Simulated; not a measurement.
Single-point calculation of LuNiBC (part 1 of 2)

- system: LuNiBC (P4/nmm, 8 atoms in the cell)
- method: DFT PBEsol, scalar-relativistic, plane waves, PAW, spin-polarised

The structure derives from a Materials Project entry. Figures and captions count atoms from 1; the log counts them from 0 in places.

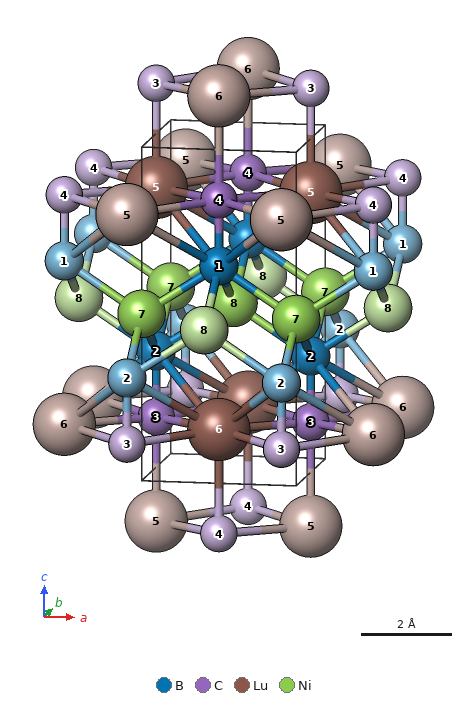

**Figure 1.** The structure as given in the input (ball-and-stick view of the cell of the calculation, seen slightly off an axis; neighbours outside the cell are drawn fainter; atoms are numbered from 1 in the order of the input). An atom can appear more than once, as a periodic image.

**Key numbers**

| quantity | value |
| --- | --- |
| outcome | converged |
| space group (tolerance 0.01 Å) | P4/nmm (129) |
| electrons treated | 100 |
| free energy | −41636.2495 eV |
| Fermi energy | 15.564 eV |
| gap on the k-point mesh | none (metallic) |
| net moment of the cell | 0.00 μB |
| integrated absolute moment | 0.00 μB |
| pressure | −7.72 GPa |
| largest force (length of the vector) | 0.093 eV/Å |
| hardware | 8 threads of Arm Neoverse V2, 24 GiB of memory available, shared host |
| wall time | 7 s (CPU time 52 s) |
| peak memory | 0.74 GiB |

**Remarks**

The electronic state found may not be the lowest one. Warnings of the run: some starting moments were not kept. The cell is under a tension of 7.7 GPa at this level, so it is not at its equilibrium volume.

**Input file**
```yaml
crystal:
  lattice:
    - [3.51108552, 0.0, 0.0]
    - [0.0, 3.51108552, 0.0]
    - [0.0, 0.0, 7.56613431]
  atoms:
    - { symbol: B, position: [0.5, 0.0, 0.651335] }
    - { symbol: B, position: [0.0, 0.5, 0.348665] }
    - { symbol: C, position: [0.0, 0.5, 0.150665] }
    - { symbol: C, position: [0.5, 0.0, 0.849335] }
    - { symbol: Lu, position: [0.0, 0.5, 0.838586] }
    - { symbol: Lu, position: [0.5, 0.0, 0.161414] }
    - { symbol: Ni, position: [0.0, 0.0, 0.5], spin: 0.8 }
    - { symbol: Ni, position: [0.5, 0.5, 0.5], spin: 0.8 }
basis:
  ecutwfc: 420
kpoints:
  mp_grid: { grid: [6, 6, 4] }
hamiltonian:
  xc: pbesol
scf:
  occupations: { method: gaussian, width: 0.1 }
  lower_state_search: "off"
output:
  forces: true
  stress: true
  eigenvalues: true
  populations: true
magnetization:
  spin_polarized: true
```

Launch command:
```bash
dft run input.yaml --threads 8 --pin off --max-ram 14336MiB --backend cpu --events-out ev --progress --plain --runs-dir out
```

**What the program printed**
```
Lu: projections on atomic orbitals take those of the free atom [Kr 4d10] 4f14 5s2 5p6 5d1 6s2, of charge +0.00 (hamiltonian.pseudopotentials.projection_atoms); the dataset's partial waves leave at most 5.1e-5 of an orbital's norm unspanned inside its sphere
Engine: dft, aarch64-unknown-linux-gnu
Pseudopotentials: kind: paw
Pseudopotential: B, paw, valence charge 3, recommended cutoff 420 eV (normal), B.paw
Pseudopotential: C, paw, valence charge 4, recommended cutoff 420 eV (normal), C.paw
Pseudopotential: Lu, paw, valence charge 25, recommended cutoff 420 eV (normal), Lu.paw
Pseudopotential: Ni, paw, valence charge 18, recommended cutoff 420 eV (normal), Ni.paw
Functional definition: PBEsol
  exchange = pbesol_x
  correlation = pbesol_c
Crystal: 8 atoms, lattice volume = 93.273 Å³
Basis set: ecut = 420 eV, 1813 PW (Γ), exchange–correlation on 48×48×108 points (8 copies of the dense FFT grid, shifted against one another)
Bands: 61, of which v1, the nominal top of the filled ones, is band 50 counted from 1 (49 counted from 0)
Symmetry: 16 space group operations
Space group: P4/nmm (ITA 129), of the structure as read, at distance tolerance 4.5e-5 Å
Magnetic group: BNS 129.411 (UNI 1071), of the structure as read, at distance tolerance 4.5e-5 Å
k-points: 30 of 144
Non-local potential: B, projectors of the file, l = 0: 2, l = 1: 2, l = 2: 1
Non-local potential: C, projectors of the file, l = 0: 2, l = 1: 2, l = 2: 1
Non-local potential: Lu, projectors of the file, l = 0: 3, l = 1: 2, l = 2: 2, l = 3: 3
Non-local potential: Ni, projectors of the file, l = 0: 3, l = 1: 2, l = 2: 3, l = 3: 1
PAW form: soft (Blöchl's): semilocal exchange-correlation on the pseudo side does not see the compensation charge
PAW frozen core: B, regenerated for the run's functional, and the local potential with it (the file was generated under x = pbe(κ = 0.804, μ = 0.2195149727645171), c = pbe(β = 0.06672455060314922))
PAW frozen core: C, regenerated for the run's functional, and the local potential with it (the file was generated under x = pbe(κ = 0.804, μ = 0.2195149727645171), c = pbe(β = 0.06672455060314922))
PAW frozen core: Lu, regenerated for the run's functional, and the local potential with it (the file was generated under x = pbe(κ = 0.804, μ = 0.2195149727645171), c = pbe(β = 0.06672455060314922))
PAW frozen core: Ni, regenerated for the run's functional, and the local potential with it (the file was generated under x = pbe(κ = 0.804, μ = 0.2195149727645171), c = pbe(β = 0.06672455060314922))
PAW one-centre angular grid: B, 110 points (default); XC on 64 Gauss nodes
PAW one-centre angular grid: C, 110 points (default); XC on 64 Gauss nodes
PAW one-centre angular grid: Lu, 590 points (default); XC on 64 Gauss nodes
PAW one-centre angular grid: Ni, 590 points (default); XC on 64 Gauss nodes
Initial density: superposition of atomic densities (chi_scale 0.1, normalization cell, long waves kept (reshape's long-wave potential 0.47 eV rms))
Starting moments: Σ|m| = 1.6 μB on 2 of 8 sites
Initial wavefunctions: pseudopotential atomic-orbital guess
Functional: x = pbesol(κ = 0.804, μ = 0.12345679012345678), c = pbesol(β = 0.046)
SCF iter   1: F=—  HF=-41646.526322 eV  |F-HF|=—  |Δ(HF+E_count)|=         —  Δρ=2.03e-1 (↑1.81e-1 ↓2.03e-1)  dr2=1.83e2  dr2_m=1.43e-1  M=1.653 μB ∫|m|=1.908 μB  β_m=1.00  ethr=3.10e-3  ⟨swp⟩=6.1  Hψ=16095  notcnv=0  defer=8
preconditioner: auto → Kerker (q_TF=auto, 2.760 Å⁻¹)  [metal: Δε(μ)=0.027 eV  Ē_g=12.013 eV  σ=0.100 eV  W_gap=0.15  n_scr=38 (ndim 8)  ℏωp=34.4 eV  f_vac=0.000  D(μ)=5.93/eV (n_scr^D=56)]
spin=Collinear: Kerker preconditioning applied to the charge; magnetization (m = ρ↑ − ρ↓) channel mixes plain (no charge-response kernel on spin).
SCF iter   2: F=—  HF=-41643.393283 eV  |F-HF|=—  |Δ(HF+E_count)|=    3.13e0  Δρ=1.99e-1 (↑9.50e-2 ↓1.99e-1)  dr2=4.58e1  dr2_m=2.64e0  M=0.112 μB ∫|m|=0.348 μB  β_m=0.30  ethr=3.10e-3  ⟨swp⟩=5.0  Hψ=11845  notcnv=0  defer=262
SCF iter   3: F=—  HF=-41636.980508 eV  |F-HF|=—  |Δ(HF+E_count)|=    6.41e0  Δρ=4.74e-2 (↑3.28e-2 ↓4.74e-2)  dr2=6.48e0  dr2_m=9.08e-1  M=0.138 μB ∫|m|=0.597 μB  β_m=0.30  ethr=3.10e-3  ⟨swp⟩=4.8  Hψ=10459  notcnv=0  defer=340
SCF iter   4: F=—  HF=-41636.568782 eV  |F-HF|=—  |Δ(HF+E_count)|=   4.12e-1  Δρ=4.95e-2 (↑4.95e-2 ↓1.13e-2)  dr2=3.99e0  dr2_m=5.47e-1  M=0.101 μB ∫|m|=0.522 μB  β_m=0.30  ethr=3.10e-3  ⟨swp⟩=3.7  Hψ=7915  notcnv=0  defer=312
SCF iter   5: F=—  HF=-41636.332310 eV  |F-HF|=—  |Δ(HF+E_count)|=   2.36e-1  Δρ=3.31e-2 (↑1.32e-2 ↓3.31e-2)  dr2=6.64e-1  dr2_m=3.60e-1  M=0.106 μB ∫|m|=0.383 μB  β_m=0.30  ethr=3.10e-3  ⟨swp⟩=3.5  Hψ=5264  notcnv=0  defer=313
SCF iter   6: F=—  HF=-41636.246841 eV  |F-HF|=—  |Δ(HF+E_count)|=   8.55e-2  Δρ=2.59e-2 (↑2.59e-2 ↓8.98e-3)  dr2=5.81e-1  dr2_m=2.36e-1  M=0.049 μB ∫|m|=0.332 μB  β_m=0.30  ethr=6.64e-4  ⟨swp⟩=3.2  Hψ=7488  notcnv=0  defer=318
SCF iter   7: F=—  HF=-41636.215946 eV  |F-HF|=—  |Δ(HF+E_count)|=   3.09e-2  Δρ=1.65e-2 (↑1.65e-2 ↓1.04e-2)  dr2=5.02e-2  dr2_m=1.47e-1  M=0.041 μB ∫|m|=0.272 μB  β_m=0.30  ethr=5.81e-4  ⟨swp⟩=2.9  Hψ=4698  notcnv=0  defer=318
Mixer restart at iter 7: flushing history
spin-set hold released at iteration 7 (site moments contracting): the magnetisation degrees of freedom join the quasi-Newton model from the next iteration; the mixer history was flushed
SCF iter   8: F=—  HF=-41636.230479 eV  |F-HF|=—  |Δ(HF+E_count)|=   1.45e-2  Δρ=1.10e-2 (↑1.10e-2 ↓1.04e-2)  dr2=1.36e-2  dr2_m=9.41e-2  M=0.032 μB ∫|m|=0.222 μB  β_m=0.65  ethr=5.02e-5  ⟨swp⟩=2.1  Hψ=6605  notcnv=0  defer=316
SCF iter   9: F=—  HF=-41636.324273 eV  |F-HF|=—  |Δ(HF+E_count)|=   9.38e-2  Δρ=2.03e-2 (↑2.03e-2 ↓1.45e-2)  dr2=9.91e-1  dr2_m=7.19e-3  M=0.004 μB ∫|m|=0.090 μB  β_m=0.31  ethr=1.36e-5  ⟨swp⟩=3.0  Hψ=9282  notcnv=0  defer=316  recentre
SCF iter  10: F=—  HF=-41636.248778 eV  |F-HF|=—  |Δ(HF+E_count)|=   7.55e-2  Δρ=3.61e-3 (↑3.61e-3 ↓3.24e-3)  dr2=4.83e-3  dr2_m=9.81e-3  M=0.005 μB ∫|m|=0.090 μB  β_m=0.43  ethr=1.36e-5  ⟨swp⟩=3.0  Hψ=10277  notcnv=0  defer=318
SCF iter  11: F=—  HF=-41636.249181 eV  |F-HF|=—  |Δ(HF+E_count)|=   4.03e-4  Δρ=6.61e-4 (↑6.61e-4 ↓5.08e-4)  dr2=2.82e-3  dr2_m=1.23e-4  M=-0.003 μB ∫|m|=0.024 μB  β_m=0.44  ethr=4.83e-6  ⟨swp⟩=2.1  Hψ=5804  notcnv=0  defer=318
SCF iter  12: F=—  HF=-41636.249445 eV  |F-HF|=—  |Δ(HF+E_count)|=   2.64e-4  Δρ=6.68e-4 (↑2.82e-4 ↓6.68e-4)  dr2=6.12e-4  dr2_m=4.96e-5  M=-0.001 μB ∫|m|=0.013 μB  β_m=0.72  ethr=2.82e-6  ⟨swp⟩=2.6  Hψ=5811  notcnv=0  defer=318
SCF iter  13: F=—  HF=-41636.249630 eV  |F-HF|=—  |Δ(HF+E_count)|=   1.85e-4  Δρ=7.36e-4 (↑5.79e-4 ↓7.36e-4)  dr2=1.14e-3  dr2_m=5.90e-6  M=-0.000 μB ∫|m|=0.004 μB  β_m=0.86  ethr=6.12e-7  ⟨swp⟩=2.2  Hψ=6074  notcnv=0  defer=318
SCF iter  14: F=—  HF=-41636.249532 eV  |F-HF|=—  |Δ(HF+E_count)|=   9.86e-5  Δρ=2.29e-4 (↑2.29e-4 ↓2.22e-4)  dr2=2.03e-4  dr2_m=3.79e-8  M=-0.000 μB ∫|m|=0.000 μB  β_m=0.78  ethr=6.12e-7  ⟨swp⟩=2.0  Hψ=5312  notcnv=0  defer=318
SCF iter  15: F=—  HF=-41636.249524 eV  |F-HF|=—  |Δ(HF+E_count)|=   7.61e-6  Δρ=1.38e-4 (↑1.26e-4 ↓1.38e-4)  dr2=7.34e-5  dr2_m=3.72e-8  M=-0.000 μB ∫|m|=0.000 μB  β_m=0.77  ethr=2.03e-7  ⟨swp⟩=1.4  Hψ=3537  notcnv=0  defer=318
SCF iter  16: F=—  HF=-41636.249512 eV  |F-HF|=—  |Δ(HF+E_count)|=   1.23e-5  Δρ=1.12e-5 (↑5.10e-6 ↓1.12e-5)  dr2=4.26e-7  dr2_m=1.62e-8  M=0.000 μB ∫|m|=0.000 μB  β_m=0.75  ethr=7.34e-8  ⟨swp⟩=2.1  Hψ=5673  notcnv=0  defer=318
iter 17 did not close the SCF: its close was put off for a magnetic moment that had not settled (scf_convergence_deferred on its scf_iter line)
SCF iter  17: F=-41636.249512 eV  HF=-41636.249512 eV  |F-HF|=3.68e-8  |Δ(HF+E_count)|=   9.61e-8  Δρ=4.38e-6 (↑2.62e-6 ↓4.38e-6)  dr2=4.54e-8  dr2_m=6.10e-9  M=0.000 μB ∫|m|=0.000 μB  β_m=0.88  ethr=1.00e-10  ⟨swp⟩=14.1  Hψ=27764  notcnv=0
iter 18 did not close the SCF: its close was put off for a magnetic moment that had not settled (scf_convergence_deferred on its scf_iter line)
SCF iter  18: F=-41636.249512 eV  HF=-41636.249512 eV  |F-HF|=9.20e-8  |Δ(HF+E_count)|=   1.08e-8  Δρ=5.60e-6 (↑4.68e-6 ↓5.60e-6)  dr2=9.17e-8  dr2_m=2.78e-10  M=0.000 μB ∫|m|=0.000 μB  β_m=0.87  ethr=4.54e-11  ⟨swp⟩=3.6  Hψ=16338  notcnv=0
SCF iter  19: F=-41636.249512 eV  HF=-41636.249512 eV  |F-HF|=1.13e-8  |Δ(HF+E_count)|=   6.39e-9  Δρ=2.03e-6 (↑1.82e-6 ↓2.03e-6)  dr2=1.18e-8  dr2_m=1.37e-11  M=0.000 μB ∫|m|=0.000 μB  ethr=4.54e-11  ⟨swp⟩=3.2  Hψ=13874  notcnv=0
WARN: the starting moments were not kept: the SCF closed with an absolute magnetisation of 6.3e-6 μB, where they sum to 1.6 μB in size (2 sites). That is at most 0.1 of that sum. Measured as dr2_m measures the in/out step, that magnetisation stands 1.3e-11 eV from none, at or under the dr2_threshold of 1.0e-7 eV: it is no larger than a step whose dr2_m would equal this threshold. The system may hold no moment; this SCF shows only that its start led to no more than that. To try another start: raise the starting moments (crystal.atoms[].spin, magnetization.per_species, magnetization.initial_magnetization, or on a non-collinear deck that types none of these the spinor_matrix: blocks that start its atoms; where the total moment is fixed, keep their sum and leave initial_magnetization as it is; typed ones take the place of any that the run laid by itself, positive ones on a crystal's lanthanoids without a Hubbard term where scf.initial_density.shell_occupations: [] is typed) or, if the notice of its spin-set hold's release reads "site moments contracting" or "site moments show no strong build", lengthen the hold (scf.mixing.spin_hold: { on: { confirm: 4 } }). Each may lead to a state that holds a moment. A second SCF, from the converged charge density, with the starting moments and any scf.initial_density.shell_occupations laid on it anew, would have followed, and was not run: the deck does not ask for one (magnetization.retry_lost_moments is false, the default). To let it run, set magnetization.retry_lost_moments: true and run the deck again, where that key's refused combinations let it; where memory then withholds it, that run's warning says so.
SCF 1 converged in 19 iterations: F = -41636.249512 eV  dr2 = 1.18e-8
  greatest PAW one-centre occupation: 1.001 electrons in one spin orbital (limit 2), on the Ni atom at site 7 (counted from 0), in its partial waves of l = 1
```
